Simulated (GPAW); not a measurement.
# Bands of Se along high-symmetry lines

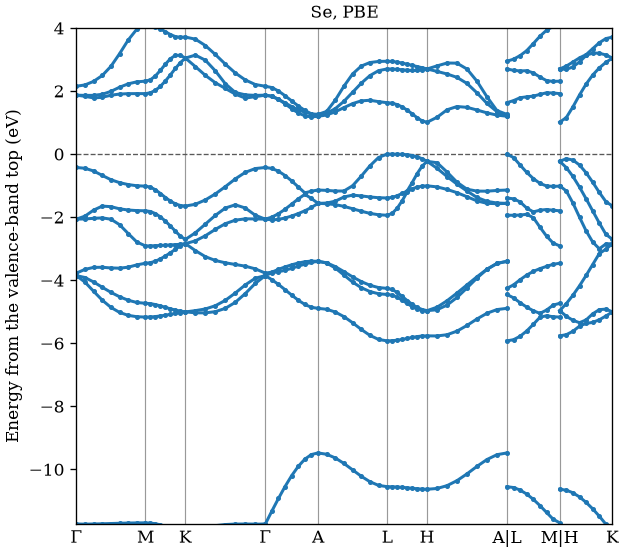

Selenium (Se) (space group P3₁21, No. 152); a = 4.366 Å and c = 4.954 Å. These bands were taken from a PBE calculation by GPAW (a plane-wave cutoff of 450 eV). Dots are the computed points. Zero is the top of the valence band.

On the lines shown, the highest filled state is at L, the lowest empty one at H. The gap between them is 1.01 eV and indirect; the smallest vertical gap is 1.20 eV, between H and L (about 13 % of the way from H). The top valence bands (6 of them) reach down to −5.9 eV. Gaps from PBE tend to fall short of measured ones, often by a third or more. The run leaves out spin–orbit coupling, which splits some of these bands by up to a few tenths of an eV.

| point | highest filled (eV) | lowest empty (eV) | difference (eV) |
| --- | --- | --- | --- |
| Γ | −0.42 | 1.87 | 2.29 |
| M | −1.02 | 1.92 | 2.94 |
| K | −1.65 | 3.05 | 4.69 |
| A | −1.14 | 1.20 | 2.34 |
| L | 0.00 | 1.63 | 1.63 |
| H | −0.23 | 1.01 | 1.24 |

Measured cost of this study's runs, whether or not they are used above (GPAW, PBE, Se, 3 atoms, cutoff 450 eV), all on 8 MPI ranks of Arm Neoverse V1, shared host:

| run | k-mesh | wall time |
| --- | --- | --- |
| SCF | 6×6×6 | 8.4 s |
| bands | – | 8.4 s |

Each time is that of one step. Some steps read the files of earlier runs, which need not all be listed here.
